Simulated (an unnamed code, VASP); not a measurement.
## Ba2CoWO6 in two plane-wave programs

Aim: how closely do two programs agree when they are given the same cell, functional and k mesh?

Program: the unnamed code. Level of theory: plane waves, with VASP 6.6.1 beside it; single point at PBE, DFT+U. Results are calculated unless marked as measured.

## (1) Starting point

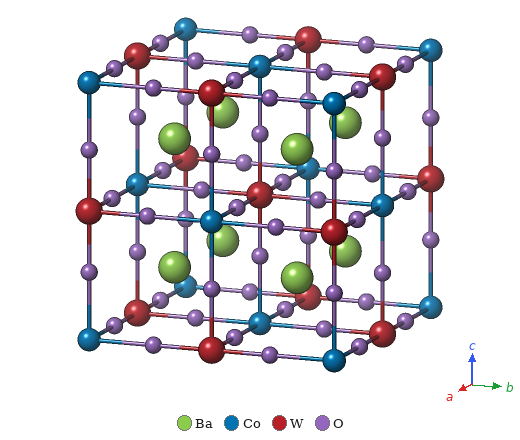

Start, viewed slightly off an axis; barium green, cobalt blue, tungsten red, oxygen purple. This picture shows the conventional cell, with its axes. Some periodic images of atoms are drawn too.

Coordinates:

```
Ba Co W O
1.0
     0.00000    4.05399    4.05399
     4.05399    0.00000    4.05399
     4.05399    4.05399    0.00000
Ba Co W O
2 1 1 6
Direct
  0.25000 0.25000 0.25000
  0.75000 0.75000 0.75000
  0.00000 0.00000 0.00000
  0.50000 0.50000 0.50000
  0.73750 0.26250 0.26250
  0.26250 0.73750 0.26250
  0.26250 0.73750 0.73750
  0.73750 0.26250 0.73750
  0.26250 0.26250 0.73750
  0.73750 0.73750 0.26250
```

## (2) VASP: single point, PBE, DFT+U

With cell and atoms fixed, the geometry can't cause a difference; cores, projectors, grids and the points listed under the comparison can.

Lines of VASP's logs that name or quote its potential files are left out.

Contents of INCAR:

```
SYSTEM = Ba2CoWO6
PREC = Normal
ENCUT = 480
EDIFF = 1E-06
NELM = 150
ISMEAR = -1
SIGMA = 0.05
LREAL = .FALSE.
ALGO = Normal
GGA = PE
NBANDS = 43
ISPIN = 2
MAGMOM = 0 0 3 0 0 0 0 0 0 0
LDAU = .TRUE.
LDAUTYPE = 2
LDAUL = -1 2 -1 -1
LDAUU = 0 3.5 0 0
LDAUJ = 0 0 0 0
LDAUPRINT = 1
LASPH = .TRUE.
LMAXMIX = 4
LORBIT = 11
LWAVE = .FALSE.
LCHARG = .TRUE.
KPAR = 4
AMIX = 0.2
BMIX = 1E-04
AMIX_MAG = 0.8
BMIX_MAG = 1E-04
```

Contents of POSCAR:

```
Ba2CoWO6
1.0
    0.0000000000      4.0539950000      4.0539950000
    4.0539950000      0.0000000000      4.0539950000
    4.0539950000      4.0539950000      0.0000000000
Ba Co W O
2 1 1 6
Direct
    0.2500000000      0.2500000000      0.2500000000
    0.7500000000      0.7500000000      0.7500000000
    0.0000000000      0.0000000000      0.0000000000
    0.5000000000      0.5000000000      0.5000000000
    0.7375000000      0.2625000000      0.2625000000
    0.2625000000      0.7375000000      0.2625000000
    0.2625000000      0.7375000000      0.7375000000
    0.7375000000      0.2625000000      0.7375000000
    0.2625000000      0.2625000000      0.7375000000
    0.7375000000      0.7375000000      0.2625000000
```

Contents of KPOINTS:

```
Automatic mesh
0
Gamma
6 6 6
0 0 0
```

PAW data sets: Ba_sv, Co, W and O (PBE family, release 64).

The run is started by

```
> mpirun -np 4 vasp_std
```

Numbers of over 12 decimals in the logs are rounded to 6 here.

The program printed:

```text
[banner, memory and clock lines left out]
running    4 mpi-ranks, on    1 nodes
 distrk:  each k-point on    1 cores,    4 groups
 distr:  one band on    1 cores,    1 groups

 POSCAR found type information on POSCAR BaCoW O
 POSCAR found :  4 types and      10 ions
 LDA part: xc-table for (Slater+PW92), standard interpolation
 POSCAR, INCAR and KPOINTS ok, starting setup
 FFT: planning ... GRIDC
 FFT: planning ... GRID_SOFT
 FFT: planning ... GRID
 WAVECAR not read
 entering main loop
       N       E                     dE             d eps       ncg     rms          rms(c)
DAV:   1     0.659260683089E+03    0.65926E+03   -0.33346E+04  2752   0.154E+03
DAV:   2    -0.110861760890E+02   -0.67035E+03   -0.64338E+03  3232   0.401E+02
DAV:   3    -0.866722902768E+02   -0.75586E+02   -0.74599E+02  3290   0.152E+02
DAV:   4    -0.902492991891E+02   -0.35770E+01   -0.35449E+01  4048   0.298E+01
DAV:   5    -0.903592658780E+02   -0.10997E+00   -0.10875E+00  3920   0.480E+00    0.597E+01
DAV:   6    -0.760855352051E+02    0.14274E+02   -0.67608E+01  3739   0.491E+01    0.425E+01
DAV:   7    -0.743725755294E+02    0.17130E+01   -0.13753E+01  3919   0.264E+01    0.225E+01
DAV:   8    -0.743858531326E+02   -0.13278E-01   -0.11506E+00  3512   0.577E+00    0.156E+01
DAV:   9    -0.743511759212E+02    0.34677E-01   -0.44698E-01  3406   0.456E+00    0.171E+00
DAV:  10    -0.743545073979E+02   -0.33315E-02   -0.79689E-02  3528   0.227E+00    0.682E-01
DAV:  11    -0.743503648760E+02    0.41425E-02   -0.11612E-02  3378   0.807E-01    0.440E-01
DAV:  12    -0.743501195812E+02    0.24529E-03   -0.54955E-03  3346   0.457E-01    0.330E-01
DAV:  13    -0.743505125493E+02   -0.39297E-03   -0.75340E-04  3794   0.165E-01    0.143E-01
DAV:  14    -0.743505752667E+02   -0.62717E-04   -0.37178E-04  3328   0.110E-01    0.107E-01
DAV:  15    -0.743505907370E+02   -0.15470E-04   -0.26321E-05  3760   0.373E-02    0.640E-02
DAV:  16    -0.743505958022E+02   -0.50651E-05   -0.31333E-05  3477   0.418E-02    0.129E-02
DAV:  17    -0.743505969197E+02   -0.11176E-05   -0.57192E-06  3237   0.175E-02    0.829E-03
DAV:  18    -0.743505968102E+02    0.10958E-06   -0.25745E-07  1646   0.485E-03
   1 F= -.74350597E+02 E0= -.74327864E+02  d E =-.454654E-01  mag=     3.0000
```

From OUTCAR (step 2):

```text
ion  position               nearest neighbor table
   1  0.250  0.250  0.250-   5 2.87   6 2.87   9 2.87   7 2.87   8 2.87   9 2.87   6 2.87   7 2.87
                            10 2.87   5 2.87   8 2.87  10 2.87   3 3.51   3 3.51   4 3.51   3 3.51
   2  0.750  0.750  0.750-   6 2.87   7 2.87   9 2.87   5 2.87   8 2.87   9 2.87   5 2.87   6 2.87
                            10 2.87   7 2.87   8 2.87  10 2.87   4 3.51   4 3.51   4 3.51   3 3.51
   3  0.000  0.000  0.000-   5 2.13   6 2.13   7 2.13   8 2.13   9 2.13  10 2.13   2 3.51   2 3.51
                             2 3.51   1 3.51   1 3.51   1 3.51   2 3.51   1 3.51
   4  0.500  0.500  0.500-   5 1.93   6 1.93   7 1.93   8 1.93   9 1.93  10 1.93   1 3.51   1 3.51
                             1 3.51   2 3.51   2 3.51   2 3.51   2 3.51   1 3.51
   5  0.737  0.263  0.263-   4 1.93   3 2.13   1 2.87   1 2.87   2 2.87   2 2.87
   6  0.263  0.737  0.263-   4 1.93   3 2.13   1 2.87   1 2.87   2 2.87   2 2.87
   7  0.263  0.737  0.737-   4 1.93   3 2.13   2 2.87   1 2.87   1 2.87   2 2.87
   8  0.737  0.263  0.737-   4 1.93   3 2.13   2 2.87   1 2.87   1 2.87   2 2.87
   9  0.263  0.263  0.737-   4 1.93   3 2.13   1 2.87   1 2.87   2 2.87   2 2.87
  10  0.737  0.737  0.263-   4 1.93   3 2.13   2 2.87   1 2.87   1 2.87   2 2.87

  LATTYP: Found a face centered cubic cell.
 ALAT       =     8.1079900000

 Subroutine GETGRP returns: Found 48 space group operations
 (whereof 48 operations were pure point group operations)

The static configuration has the point symmetry O_h .

 Found     16 irreducible k-points:

   k-points           NKPTS =     16   k-points in BZ     NKDIM =     16   number of bands    NBANDS=     43

   dimension x,y,z NGX =    32 NGY =   32 NGZ =   32
   dimension x,y,z NGXF=    64 NGYF=   64 NGZF=   64

   ENCUT  =  480.0 eV  35.28 Ry    5.94 a.u.  10.24 10.24 10.24*2*pi/ulx,y,z

   NELECT =      71.0000    total number of electrons

 k-points in reciprocal lattice and weights: Automatic mesh
   0.00000000  0.00000000  0.00000000       0.005
   0.16666667  0.00000000  0.00000000       0.037
   0.33333333  0.00000000  0.00000000       0.037
   0.50000000  0.00000000  0.00000000       0.019
   0.16666667  0.16666667  0.00000000       0.028
   0.33333333  0.16666667  0.00000000       0.111
   0.50000000  0.16666667  0.00000000       0.111
  -0.33333333  0.16666667  0.00000000       0.111
  -0.16666667  0.16666667  0.00000000       0.056
[...]
-0.33333333  0.33333333  0.16666667       0.111
  -0.33333333  0.50000000  0.16666667       0.056

atom =   3  type =  2  l = 2

 onsite density matrix

spin component  1

  0.9624 -0.0000  0.0000 -0.0000  0.0000
 -0.0000  0.9624  0.0000 -0.0000  0.0000
  0.0000  0.0000  1.0094 -0.0000  0.0000
 -0.0000 -0.0000 -0.0000  0.9624 -0.0000
  0.0000  0.0000  0.0000 -0.0000  1.0094

spin component  2

  0.6636  0.0000  0.0000  0.0000  0.0000
  0.0000  0.6636 -0.0000  0.0000 -0.0000
  0.0000 -0.0000  0.1195 -0.0000 -0.0000
  0.0000  0.0000 -0.0000  0.6636 -0.0000
  0.0000 -0.0000 -0.0000 -0.0000  0.1195

 occupancies and eigenvectors

  o =  0.1195  v =  0.0000  0.0000  0.0000  0.0000  0.0000  0.0000  0.0000  0.9925  0.0000  0.1220      0.0000  0.0000  0.0000  0.0000  0.0000  0.0000  0.0000  0.0000  0.0000  0.0000
  o =  0.1195  v =  0.0000  0.0000  0.0000  0.0000  0.0000  0.0000 -0.0000 -0.1220 -0.0000  0.9925      0.0000  0.0000  0.0000  0.0000  0.0000  0.0000  0.0000  0.0000  0.0000  0.0000
  o =  0.6636  v =  0.0000  0.0000  0.0000  0.0000  0.0000  1.0000  0.0000  0.0000  0.0000  0.0000      0.0000  0.0000  0.0000  0.0000  0.0000  0.0000  0.0000  0.0000  0.0000  0.0000
  o =  0.6636  v =  0.0000  0.0000  0.0000  0.0000  0.0000  0.0000  0.9517 -0.0000  0.3071 -0.0000      0.0000  0.0000  0.0000  0.0000  0.0000  0.0000  0.0000  0.0000  0.0000  0.0000
  o =  0.6636  v =  0.0000  0.0000  0.0000  0.0000  0.0000  0.0000  0.3071  0.0000 -0.9517 -0.0000      0.0000  0.0000  0.0000  0.0000  0.0000  0.0000  0.0000  0.0000  0.0000  0.0000
  o =  0.9624  v =  1.0000  0.0000  0.0000  0.0000  0.0000  0.0000  0.0000  0.0000  0.0000  0.0000      0.0000  0.0000  0.0000  0.0000  0.0000  0.0000  0.0000  0.0000  0.0000  0.0000
  o =  0.9624  v =  0.0000  0.0382  0.0000  0.9993 -0.0000  0.0000  0.0000  0.0000  0.0000  0.0000      0.0000  0.0000  0.0000  0.0000  0.0000  0.0000  0.0000  0.0000  0.0000  0.0000
  o =  0.9624  v =  0.0000  0.9993 -0.0000 -0.0382  0.0000  0.0000  0.0000  0.0000  0.0000  0.0000      0.0000  0.0000  0.0000  0.0000  0.0000  0.0000  0.0000  0.0000  0.0000  0.0000
  o =  1.0094  v =  0.0000 -0.0000 -0.0099  0.0000  1.0000  0.0000  0.0000  0.0000  0.0000  0.0000      0.0000  0.0000  0.0000  0.0000  0.0000  0.0000  0.0000  0.0000  0.0000  0.0000
  o =  1.0094  v =  0.0000 -0.0000 -1.0000  0.0000 -0.0099  0.0000  0.0000  0.0000  0.0000  0.0000      0.0000  0.0000  0.0000  0.0000  0.0000  0.0000  0.0000  0.0000  0.0000  0.0000

 average (electrostatic) potential at core
       1 -33.8681       2 -33.8681       3 -84.1758       4 -43.0636       5 -70.4933
       6 -70.4933       7 -70.4933       8 -70.4933       9 -70.4933      10 -70.4933

 E-fermi :   4.2450

 spin component 1
 k-point     1 :       0.0000    0.0000    0.0000
  band No.  band energies     occupation
    ...
     33       2.6185      1.00000
     34       2.6185      1.00000
     35       2.9488      1.00000
     36       2.9488      1.00000
     37       2.9488      1.00000
     38       6.5303      0.00000
     39       6.5303      0.00000
     40       6.5303      0.00000
     41       8.0451      0.00000
     42       8.0451      0.00000
    ...

 k-point     2 :       0.1667    0.0000    0.0000
  band No.  band energies     occupation
    ...
     33       2.7259      1.00000
     34       2.7259      1.00000
     35       2.8783      1.00000
     36       2.9154      1.00000
     37       2.9154      1.00000
     38       6.5324      0.00000
     39       6.5690      0.00000
     40       6.5690      0.00000
     41       8.4204      0.00000
     42       8.4204      0.00000
    ...

 k-point     3 :       0.3333    0.0000    0.0000
  band No.  band energies     occupation
    ...
     33       2.4890      1.00000
     34       2.4890      1.00000
     35       2.7028      1.00000
     36       3.2819      1.00000
     37       3.2819      1.00000
     38       6.5308      0.00000
     39       6.5962      0.00000
     40       6.5962      0.00000
     41       9.3499      0.00000
     42       9.3499      0.00000
    ...

 k-point     4 :       0.5000    0.0000    0.0000
  band No.  band energies     occupation
    ...
     33       2.3592      1.00000
     34       2.3592      1.00000
     35       2.5706      1.00000
     36       3.4697      1.00000
     37       3.4697      1.00000
     38       6.5279      0.00000
     39       6.5949      0.00000
     40       6.5949      0.00000
     41      10.2977      0.00000
     42      10.3024      0.00000
    ...

 k-point     5 :       0.1667    0.1667    0.0000
  band No.  band energies     occupation
    ...
     33       2.4874      1.00000
     34       2.7978      1.00000
     35       2.7978      1.00000
     36       2.8747      1.00000
     37       2.9278      1.00000
     38       6.4407      0.00000
     39       6.6549      0.00000
     40       6.6549      0.00000
     41       8.4995      0.00000
     42       8.5503      0.00000
    ...

 k-point     6 :       0.3333    0.1667    0.0000
  band No.  band energies     occupation
    ...
     33       2.4504      1.00000
     34       2.5723      1.00000
     35       2.8250      1.00000
     36       2.8369      1.00000
     37       3.1681      1.00000
     38       6.4176      0.00000
     39       6.7299      0.00000
     40       6.7375      0.00000
     41       9.1563      0.00000
     42       9.3292      0.00000
    ...

  Total        4.5166504      4.5166504      4.5166504      0.0000000      0.0000000      0.0000000
  in kB       54.3059527     54.3059527     54.3059527      0.0000000      0.0000000      0.0000000
  external PRESSURE =      54.3059527 kB  Pullay stress =       0.0000000 kB

  energy-cutoff  :      480.00
  volume of cell :      133.25
      direct lattice vectors                 reciprocal lattice vectors
     0.000000000  4.053995000  4.053995000    -0.123335130  0.123335130  0.123335130
     4.053995000  0.000000000  4.053995000     0.123335130 -0.123335130  0.123335130
     4.053995000  4.053995000  0.000000000     0.123335130  0.123335130 -0.123335130

 POSITION                                       TOTAL-FORCE (eV/Angst)
 -----------------------------------------------------------------------------------
      2.02700      2.02700      2.02700         0.000000      0.000000      0.000000
      6.08099      6.08099      6.08099        -0.000000      0.000000      0.000000
      0.00000      0.00000      0.00000         0.000000      0.000000      0.000000
      4.05399      4.05399      4.05399         0.000000      0.000000      0.000000
      2.12835      4.05399      4.05399        -0.695253      0.000000      0.000000
      4.05399      2.12835      4.05399         0.000000     -0.695253      0.000000
      5.97964      4.05399      4.05399         0.695253      0.000000      0.000000
      4.05399      5.97964      4.05399         0.000000      0.695253      0.000000
      4.05399      4.05399      2.12835         0.000000      0.000000     -0.695253
      4.05399      4.05399      5.97964         0.000000      0.000000      0.695253
 -----------------------------------------------------------------------------------
    total drift:                                0.000000      0.000000      0.000000

  FREE ENERGIE OF THE ION-ELECTRON SYSTEM (eV)
  ---------------------------------------------------
  free  energy   TOTEN  =       -74.3505968102 eV

  energy  without entropy=      -74.3051314428  energy(sigma->0) =      -74.32786413

 total charge
# of ion       s       p       d       tot
------------------------------------------
    1        2.002   5.644   0.294   7.940
    2        2.002   5.644   0.294   7.940
    3        0.277   0.345   7.113   7.735
    4        0.725   1.145   4.132   6.002
    5        1.568   3.472   0.000   5.040
    6        1.568   3.472   0.000   5.040
    7        1.568   3.472   0.000   5.040
    8        1.568   3.472   0.000   5.040
    9        1.568   3.472   0.000   5.040
   10        1.568   3.472   0.000   5.040
--------------------------------------------------
tot         14.413  33.608  11.833  59.854

 magnetization (x)
# of ion       s       p       d       tot
------------------------------------------
    1       -0.000  -0.000  -0.003  -0.004
    2       -0.000  -0.000  -0.003  -0.004
    3        0.011   0.009   2.675   2.695
    4        0.007   0.014  -0.035  -0.014
    5        0.005   0.051   0.000   0.056
    6        0.005   0.051   0.000   0.056
    7        0.005   0.051   0.000   0.056
    8        0.005   0.051   0.000   0.056
    9        0.005   0.051   0.000   0.056
   10        0.005   0.051   0.000   0.056
--------------------------------------------------
tot          0.047   0.329   2.633   3.009

[... 6 further parts left out ...]
```

The run ends at a pressure of 5.43 GPa, with forces up to 0.70 eV/Å.

[end of part 1 of 2]

[Lines on the potential files, build, host, timing and source positions are cut from VASP's logs without a mark.]

[Logs are printed without paths, hosts, clocks, repeated set-up lines and the standing remarks that a program may print on its own settings, such as how far it seeks lower states.]

[Hosts, paths, dates, database ids (printed as entryN), source tags and the programs' standing remarks are cut or masked in the printed files.]
